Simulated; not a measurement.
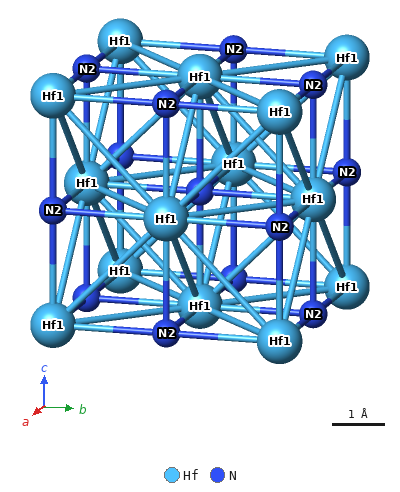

*The input geometry (ball-and-stick view of the cell 4 times as large as that of the calculation, set on its symmetry axes, seen slightly off an axis; atoms are numbered from 1 in the order of the input).*

**Geometry relaxation, with input and output: HfN (part 1 of 2)**

The run: geometry relaxation of HfN (2 atoms in the cell). Method and program: DFT PBE, scalar-relativistic, plane waves, PAW, no spin polarisation.

The structure derives from an entry of the Crystallography Open Database. It belongs to a series of runs on one base structure; here: relaxed at 6 GPa. Figures and captions count atoms from 1; the log counts them from 0 in places.

Input file
```yaml
crystal:
  lattice:
    - [0.0, 2.2743602394, 2.2743602394]
    - [2.2743602394, 0.0, 2.2743602394]
    - [2.2743602394, 2.2743602394, 0.0]
  atoms:
    - { symbol: Hf, position: [0.0, 0.0, 0.0] }
    - { symbol: "N", position: [0.5, 0.5, 0.5] }
basis:
  ecutwfc: 420
kpoints:
  mp_grid: { grid: [16, 16, 16] }
hamiltonian:
  xc: pbe
scf:
  occupations: { method: fermi_dirac, width: 0.15 }
output:
  forces: true
  stress: true
  eigenvalues: true
  write_density: true
  write_potential: true
  elf: true
  volumetric_format: npy
relax:
  adjacent_minimum: "off"
  f_tol: 0.001
  max_steps: 60
  cell: { stress_tol: 0.02, p_target: 6.0 }
```

Launched with:
```bash
dft run input.yaml --threads 1 --pin off --max-ram 3072MiB --backend cpu --events-out ev --progress --plain --runs-dir out
```

Output
```
Engine: dft, aarch64-unknown-linux-gnu
Pseudopotentials: kind: paw
Pseudopotential: Hf, paw, valence charge 26, recommended cutoff 420 eV (normal), Hf.paw
Pseudopotential: N, paw, valence charge 5, recommended cutoff 420 eV (normal), N.paw
Functional definition: PBE
  parameter kappa = 0.804
  parameter beta = 0.06672455060314922
  exchange = pbe_x(kappa = kappa, mu = beta*pi^2/3)
  correlation = pbe_c(beta = beta)
Crystal: 2 atoms, lattice volume = 23.529 Å³
Basis set: ecut = 420 eV, 459 PW (Γ), exchange–correlation on 48×48×48 points (8 copies of the dense FFT grid, shifted against one another)
Bands: 20, of which v1, the nominal top of the filled ones, is band 16 counted from 1 (15 counted from 0)
Symmetry: 48 space group operations
Space group: Fm-3m (ITA 225), of the structure as read, at distance tolerance 2.9e-5 Å
k-points: 145 of 4096
Non-local potential: Hf, projectors of the file, l = 0: 3, l = 1: 2, l = 2: 2, l = 3: 3
Non-local potential: N, projectors of the file, l = 0: 2, l = 1: 2, l = 2: 1
PAW form: soft (Blöchl's): semilocal exchange-correlation on the pseudo side does not see the compensation charge
PAW one-centre angular grid: Hf, 590 points (default); XC on 64 Gauss nodes
PAW one-centre angular grid: N, 110 points (default); XC on 64 Gauss nodes
Initial density: superposition of atomic densities (neutral atoms: chi_scale 0, normalization atom), corrected by the library's trained network
Initial wavefunctions: pseudopotential atomic-orbital guess
Functional: x = pbe(κ = 0.804, μ = 0.2195149727645171), c = pbe(β = 0.06672455060314922)
SCF iter   1: F=—  HF=-16108.713948 eV  |F-HF|=—  |Δ(HF+E_count)|=         —  Δρ=5.72e-3  dr2=9.54e-3  ethr=1.77e-3  ⟨swp⟩=4.7  Hψ=11764  notcnv=0
preconditioner: auto → Kerker (q_TF=auto, 2.857 Å⁻¹)  [metal: Δε(μ)=0.010 eV  Ē_g=18.930 eV  σ=0.150 eV  W_gap=0.02  n_scr=14 (ndim 8)  ℏωp=41.2 eV  f_vac=0.000  D(μ)=0.60/eV (n_scr^D=0)]
SCF iter   2: F=—  HF=-16108.711547 eV  |F-HF|=—  |Δ(HF+E_count)|=   2.40e-3  Δρ=1.35e-3  dr2=4.52e-4  ethr=3.08e-5  ⟨swp⟩=1.8  Hψ=4333  notcnv=0
SCF iter   3: F=—  HF=-16108.711408 eV  |F-HF|=—  |Δ(HF+E_count)|=   1.39e-4  Δρ=7.44e-4  dr2=8.84e-5  ethr=1.46e-6  ⟨swp⟩=2.4  Hψ=4590  notcnv=0
SCF iter   4: F=—  HF=-16108.711394 eV  |F-HF|=—  |Δ(HF+E_count)|=   1.44e-5  Δρ=3.54e-4  dr2=1.24e-5  ethr=2.85e-7  ⟨swp⟩=2.0  Hψ=5173  notcnv=0
SCF iter   5: F=—  HF=-16108.711381 eV  |F-HF|=—  |Δ(HF+E_count)|=   1.28e-5  Δρ=7.63e-5  dr2=6.05e-7  ethr=4.01e-8  ⟨swp⟩=3.3  Hψ=6252  notcnv=0
SCF iter   6: F=-16108.711381 eV  HF=-16108.711381 eV  |F-HF|=1.86e-8  |Δ(HF+E_count)|=   1.77e-7  Δρ=8.14e-6  dr2=7.49e-9  ethr=3.23e-10  ⟨swp⟩=10.2  Hψ=23427  notcnv=0
SCF 1 converged in 6 iterations: F = -16108.711381 eV  dr2 = 7.49e-9
  Residual-converged pass: ⟨swp⟩=1.0  Hψ=3484  notcnv=0  max |occ|·‖R‖ = 7.1e-9 eV (tolerance 1.0e-8 eV)  dr2=7.49e-9  dr2_onsite=3.09e-8  max |Δocc| = 1.5e-10
  greatest PAW one-centre occupation: 0.998 electrons in one spin orbital (limit 2), on the Hf atom at site 0 (counted from 0), in its partial waves of l = 0
relax step   1: F+E_penalty+E_count = -16108.71138057 eV  Δ(F+E_penalty+E_count) = +0.000e0 eV  max|allowed force component| = 1.065e-29 eV/Å  Δτ_max = 0.0000 Å  P = +0.002 GPa  Ω = 23.529 Å³  (6 SCF iters, dr2 threshold 1.00e-7 eV, accepted)
Crystal: 2 atoms, lattice volume = 22.712 Å³
Initial density: handed on by an earlier stage of this run
Initial wavefunctions: those handed on with the density
iter 1 solved again at ethr=1.69e-5 eV; its pass at ethr=3.10e-3 eV (dr2=5.25e-3 eV) is discarded
SCF iter   1: F=—  HF=-16108.690067 eV  |F-HF|=—  |Δ(HF+E_count)|=         —  Δρ=4.90e-3  dr2=5.35e-3  ethr=1.69e-5  ⟨swp⟩=1.0  Hψ=15209  notcnv=0
preconditioner: auto → Kerker (q_TF=auto, 2.873 Å⁻¹)  [metal: Δε(μ)=0.010 eV  Ē_g=19.100 eV  σ=0.150 eV  W_gap=0.02  n_scr=14 (ndim 8)  ℏωp=42.0 eV  f_vac=0.000  D(μ)=0.58/eV (n_scr^D=0)]
SCF iter   2: F=—  HF=-16108.688853 eV  |F-HF|=—  |Δ(HF+E_count)|=   1.21e-3  Δρ=1.17e-3  dr2=2.98e-4  ethr=1.69e-5  ⟨swp⟩=2.0  Hψ=3853  notcnv=0
SCF iter   3: F=—  HF=-16108.688837 eV  |F-HF|=—  |Δ(HF+E_count)|=   1.64e-5  Δρ=5.95e-4  dr2=6.95e-5  ethr=9.62e-7  ⟨swp⟩=2.0  Hψ=4597  notcnv=0
SCF iter   4: F=—  HF=-16108.688840 eV  |F-HF|=—  |Δ(HF+E_count)|=   2.97e-6  Δρ=3.73e-4  dr2=3.24e-5  ethr=2.24e-7  ⟨swp⟩=2.0  Hψ=4640  notcnv=0
SCF iter   5: F=—  HF=-16108.688826 eV  |F-HF|=—  |Δ(HF+E_count)|=   1.41e-5  Δρ=6.38e-5  dr2=9.02e-7  ethr=1.04e-7  ⟨swp⟩=2.0  Hψ=4881  notcnv=0
SCF iter   6: F=—  HF=-16108.688828 eV  |F-HF|=—  |Δ(HF+E_count)|=   1.87e-6  Δρ=3.49e-5  dr2=2.07e-7  ethr=6.45e-10  ⟨swp⟩=10.6  Hψ=27036  notcnv=0
SCF iter   7: F=-16108.688828 eV  HF=-16108.688828 eV  |F-HF|=1.29e-9  |Δ(HF+E_count)|=   1.03e-7  Δρ=5.66e-6  dr2=3.87e-9  ethr=6.45e-10  ⟨swp⟩=9.0  Hψ=19611  notcnv=0
SCF 2 converged in 7 iterations: F = -16108.688828 eV  dr2 = 3.87e-9
  Residual-converged pass: ⟨swp⟩=1.0  Hψ=3481  notcnv=0  max |occ|·‖R‖ = 7.1e-9 eV (tolerance 1.0e-8 eV)  dr2=3.87e-9  dr2_onsite=5.44e-10  max |Δocc| = 2.9e-10
relax step   2: F+E_penalty+E_count = -16108.68882756 eV  Δ(F+E_penalty+E_count) = +2.255e-2 eV  max|allowed force component| = 3.353e-30 eV/Å  Δτ_max = 0.0000 Å  P = +10.119 GPa  Ω = 22.712 Å³  energy of the carried Pulay correction = +2.479e-3 eV  (7 SCF iters, dr2 threshold 2.00e-7 eV, accepted)
Crystal: 2 atoms, lattice volume = 23.038 Å³
iter 1 solved again at ethr=3.28e-6 eV; its pass at ethr=3.10e-3 eV (dr2=1.02e-3 eV) is discarded
SCF iter   1: F=—  HF=-16108.704241 eV  |F-HF|=—  |Δ(HF+E_count)|=         —  Δρ=2.04e-3  dr2=9.53e-4  ethr=3.28e-6  ⟨swp⟩=2.0  Hψ=14146  notcnv=0
preconditioner: auto → Kerker (q_TF=auto, 2.867 Å⁻¹)  [metal: Δε(μ)=0.006 eV  Ē_g=19.056 eV  σ=0.150 eV  W_gap=0.01  n_scr=14 (ndim 8)  ℏωp=41.7 eV  f_vac=0.000  D(μ)=0.59/eV (n_scr^D=0)]
SCF iter   2: F=—  HF=-16108.704031 eV  |F-HF|=—  |Δ(HF+E_count)|=   2.10e-4  Δρ=4.79e-4  dr2=5.08e-5  ethr=3.07e-6  ⟨swp⟩=2.0  Hψ=3773  notcnv=0
SCF iter   3: F=—  HF=-16108.704024 eV  |F-HF|=—  |Δ(HF+E_count)|=   6.92e-6  Δρ=2.45e-4  dr2=1.21e-5  ethr=1.64e-7  ⟨swp⟩=2.0  Hψ=5045  notcnv=0
SCF iter   4: F=—  HF=-16108.704026 eV  |F-HF|=—  |Δ(HF+E_count)|=   1.53e-6  Δρ=1.46e-4  dr2=5.00e-6  ethr=3.89e-8  ⟨swp⟩=2.0  Hψ=4640  notcnv=0
SCF iter   5: F=—  HF=-16108.704023 eV  |F-HF|=—  |Δ(HF+E_count)|=   2.49e-6  Δρ=2.66e-5  dr2=1.50e-7  ethr=6.45e-10  ⟨swp⟩=7.7  Hψ=22227  notcnv=0
SCF iter   6: F=-16108.704024 eV  HF=-16108.704024 eV  |F-HF|=8.50e-8  |Δ(HF+E_count)|=   3.60e-7  Δρ=1.45e-5  dr2=4.12e-8  ethr=4.83e-10  ⟨swp⟩=9.1  Hψ=22727  notcnv=0
SCF 3 converged in 6 iterations: F = -16108.704024 eV  dr2 = 4.12e-8
  Residual-converged pass: ⟨swp⟩=1.0  Hψ=3483  notcnv=0  max |occ|·‖R‖ = 7.1e-9 eV (tolerance 1.0e-8 eV)  dr2=4.12e-8  dr2_onsite=1.89e-7  max |Δocc| = 4.6e-11
relax step   3: F+E_penalty+E_count = -16108.70402365 eV  Δ(F+E_penalty+E_count) = -1.520e-2 eV  max|allowed force component| = 2.104e-29 eV/Å  Δτ_max = 0.0000 Å  P = +5.867 GPa  Ω = 23.038 Å³  energy of the carried Pulay correction = +1.480e-3 eV  (6 SCF iters, dr2 threshold 2.00e-7 eV, accepted)
Crystal: 2 atoms, lattice volume = 23.028 Å³
iter 1 solved again at ethr=2.59e-9 eV; its pass at ethr=3.10e-3 eV (dr2=8.04e-7 eV) is discarded
SCF iter   1: F=—  HF=-16108.703679 eV  |F-HF|=—  |Δ(HF+E_count)|=         —  Δρ=5.82e-5  dr2=7.58e-7  ethr=2.59e-9  ⟨swp⟩=2.0  Hψ=14011  notcnv=0
preconditioner: auto → Kerker (q_TF=auto, 2.867 Å⁻¹)  [metal: Δε(μ)=0.008 eV  Ē_g=19.051 eV  σ=0.150 eV  W_gap=0.01  n_scr=14 (ndim 8)  ℏωp=41.7 eV  f_vac=0.000  D(μ)=0.59/eV (n_scr^D=0)]
SCF iter   2: F=-16108.703674 eV  HF=-16108.703674 eV  |F-HF|=7.21e-9  |Δ(HF+E_count)|=   4.72e-6  Δρ=1.33e-5  dr2=2.87e-8  ethr=1.42e-10  ⟨swp⟩=7.0  Hψ=20479  notcnv=0
SCF 4 converged in 2 iterations: F = -16108.703674 eV  dr2 = 2.87e-8
relax step   4: F+E_penalty+E_count = -16108.70367396 eV  Δ(F+E_penalty+E_count) = +3.497e-4 eV  max|allowed force component| = 1.814e-29 eV/Å  Δτ_max = 0.0000 Å  P = +5.997 GPa  Ω = 23.028 Å³  energy of the carried Pulay correction = +1.512e-3 eV  (2 SCF iters, dr2 threshold 4.39e-8 eV, accepted)
Initial wavefunctions: pseudopotential atomic-orbital guess (no wavefunctions were taken with the density)
iter 1 solved again at ethr=5.89e-9 eV; its pass at ethr=3.10e-3 eV (dr2=1.83e-6 eV) is discarded
SCF iter   1: F=—  HF=-16108.702321 eV  |F-HF|=—  |Δ(HF+E_count)|=         —  Δρ=1.07e-4  dr2=3.80e-7  ethr=5.89e-9  ⟨swp⟩=3.9  Hψ=21906  notcnv=0
SCF iter   2: F=—  HF=-16108.702317 eV  |F-HF|=—  |Δ(HF+E_count)|=   4.12e-6  Δρ=5.76e-5  dr2=1.53e-7  ethr=1.22e-9  ⟨swp⟩=2.4  Hψ=5251  notcnv=0
SCF iter   3: F=—  HF=-16108.702317 eV  |F-HF|=—  |Δ(HF+E_count)|=   1.32e-7  Δρ=3.45e-5  dr2=4.34e-8  ethr=4.93e-10  ⟨swp⟩=2.3  Hψ=4910  notcnv=0
SCF iter   4: F=—  HF=-16108.702317 eV  |F-HF|=—  |Δ(HF+E_count)|=   9.08e-8  Δρ=7.11e-6  dr2=1.72e-9  ethr=1.40e-10  ⟨swp⟩=2.0  Hψ=4587  notcnv=0
SCF iter   5: F=—  HF=-16108.702317 eV  |F-HF|=—  |Δ(HF+E_count)|=   3.30e-9  Δρ=1.14e-6  dr2=1.06e-10  ethr=5.56e-12  ⟨swp⟩=2.0  Hψ=5187  notcnv=0
SCF iter   6: F=—  HF=-16108.702317 eV  |F-HF|=—  |Δ(HF+E_count)|=  4.73e-11  Δρ=1.66e-7  dr2=3.57e-12  ethr=1.00e-12  ⟨swp⟩=1.2  Hψ=2925  notcnv=0
SCF iter   7: F=-16108.702317 eV  HF=-16108.702317 eV  |F-HF|=3.64e-12  |Δ(HF+E_count)|=  1.09e-11  Δρ=6.76e-8  dr2=1.02e-12  ethr=1.00e-12  ⟨swp⟩=5.6  Hψ=13044  notcnv=0
SCF 5 converged in 7 iterations: F = -16108.702317 eV  dr2 = 1.02e-12
relax step   5: F+E_penalty+E_count = -16108.70231727 eV  Δ(F+E_penalty+E_count) = +1.357e-3 eV  max|allowed force component| = 3.287e-29 eV/Å  Δτ_max = 0.0000 Å  P = +5.920 GPa  Ω = 23.028 Å³  stress off target by 7.99e-2 GPa  SCF on the basis re-selected at this cell (its energy is not comparable with the rows above)  (7 SCF iters)
basis re-selected at this cell: Δ(F+E_penalty+E_count) = +1.357e-3 eV, ΔP = -0.077 GPa vs the last step (what re-selecting the basis moved, of the pressure what is left beyond the Pulay correction that the steps carried, after the strain that the cell walked since its last selection, with what the two solves' SCF thresholds leave and, on support functions, any second-order correction that the steps lacked; it is no measure of the basis error at this ecutwfc). This SCF's stress stands 7.99e-2 GPa from its target on what of the cell is left free (relax.cell.stress_tol is 2.00e-2 GPa) and its largest allowed force component is 3.29e-29 eV/Å (relax.f_tol is 1.00e-3 eV/Å): not within both, so this SCF does not close the relaxation
Crystal: 2 atoms, lattice volume = 23.021 Å³
iter 1 solved again at ethr=1.19e-9 eV; its pass at ethr=3.10e-3 eV (dr2=3.69e-7 eV) is discarded
SCF iter   1: F=—  HF=-16108.702106 eV  |F-HF|=—  |Δ(HF+E_count)|=         —  Δρ=3.91e-5  dr2=3.49e-7  ethr=1.19e-9  ⟨swp⟩=2.0  Hψ=13824  notcnv=0
preconditioner: auto → Kerker (q_TF=auto, 2.867 Å⁻¹)  [metal: Δε(μ)=0.008 eV  Ē_g=19.052 eV  σ=0.150 eV  W_gap=0.01  n_scr=14 (ndim 8)  ℏωp=41.7 eV  f_vac=0.000  D(μ)=0.58/eV (n_scr^D=0)]
SCF iter   2: F=—  HF=-16108.702101 eV  |F-HF|=—  |Δ(HF+E_count)|=   4.54e-6  Δρ=9.11e-6  dr2=1.82e-8  ethr=1.13e-9  ⟨swp⟩=2.0  Hψ=3764  notcnv=0
SCF iter   3: F=-16108.702101 eV  HF=-16108.702101 eV  |F-HF|=5.91e-10  |Δ(HF+E_count)|=  4.13e-10  Δρ=4.75e-6  dr2=4.57e-9  ethr=5.15e-11  ⟨swp⟩=7.2  Hψ=16928  notcnv=0
SCF 6 converged in 3 iterations: F = -16108.702101 eV  dr2 = 4.57e-9
relax step   6: F+E_penalty+E_count = -16108.70210114 eV  Δ(F+E_penalty+E_count) = +2.161e-4 eV  max|allowed force component| = 3.418e-30 eV/Å  Δτ_max = 0.0000 Å  P = +6.000 GPa  Ω = 23.021 Å³  energy of the carried Pulay correction = +1.974e-5 eV  (3 SCF iters, dr2 threshold 1.60e-8 eV, accepted)
iter 1 solved again at ethr=7.00e-9 eV; its pass at ethr=3.10e-3 eV (dr2=2.17e-6 eV) is discarded
SCF iter   1: F=—  HF=-16108.702061 eV  |F-HF|=—  |Δ(HF+E_count)|=         —  Δρ=6.01e-6  dr2=4.85e-9  ethr=7.00e-9  ⟨swp⟩=3.8  Hψ=21747  notcnv=0
SCF iter   2: F=—  HF=-16108.702057 eV  |F-HF|=—  |Δ(HF+E_count)|=   4.46e-6  Δρ=3.88e-6  dr2=2.54e-9  ethr=1.56e-11  ⟨swp⟩=2.2  Hψ=5166  notcnv=0
SCF iter   3: F=—  HF=-16108.702057 eV  |F-HF|=—  |Δ(HF+E_count)|=  3.13e-10  Δρ=1.36e-6  dr2=3.90e-10  ethr=8.21e-12  ⟨swp⟩=2.0  Hψ=4649  notcnv=0
SCF iter   4: F=—  HF=-16108.702057 eV  |F-HF|=—  |Δ(HF+E_count)|=  4.40e-10  Δρ=5.77e-7  dr2=6.11e-11  ethr=1.26e-12  ⟨swp⟩=2.0  Hψ=5154  notcnv=0
SCF iter   5: F=—  HF=-16108.702057 eV  |F-HF|=—  |Δ(HF+E_count)|=  3.27e-11  Δρ=2.33e-7  dr2=6.80e-12  ethr=1.00e-12  ⟨swp⟩=2.1  Hψ=3663  notcnv=0
SCF iter   6: F=-16108.702057 eV  HF=-16108.702057 eV  |F-HF|=1.82e-12  |Δ(HF+E_count)|=  1.82e-12  Δρ=4.00e-8  dr2=2.97e-13  ethr=1.00e-12  ⟨swp⟩=5.4  Hψ=12542  notcnv=0
SCF 7 converged in 6 iterations: F = -16108.702057 eV  dr2 = 2.97e-13
relax step   7: F+E_penalty+E_count = -16108.70205658 eV  Δ(F+E_penalty+E_count) = +4.456e-5 eV  max|allowed force component| = 4.602e-30 eV/Å  Δτ_max = 0.0000 Å  P = +5.999 GPa  Ω = 23.021 Å³  stress off target by 6.64e-4 GPa  SCF on the basis re-selected at this cell (its energy is not comparable with the rows above)  (6 SCF iters)
```

The PBE cell relaxation behind this (2 atoms in its input) took 31 s on one thread of Arm Neoverse V2, with a peak memory of 0.36 GiB. The host was shared, so the time is rough. The program was a development build.
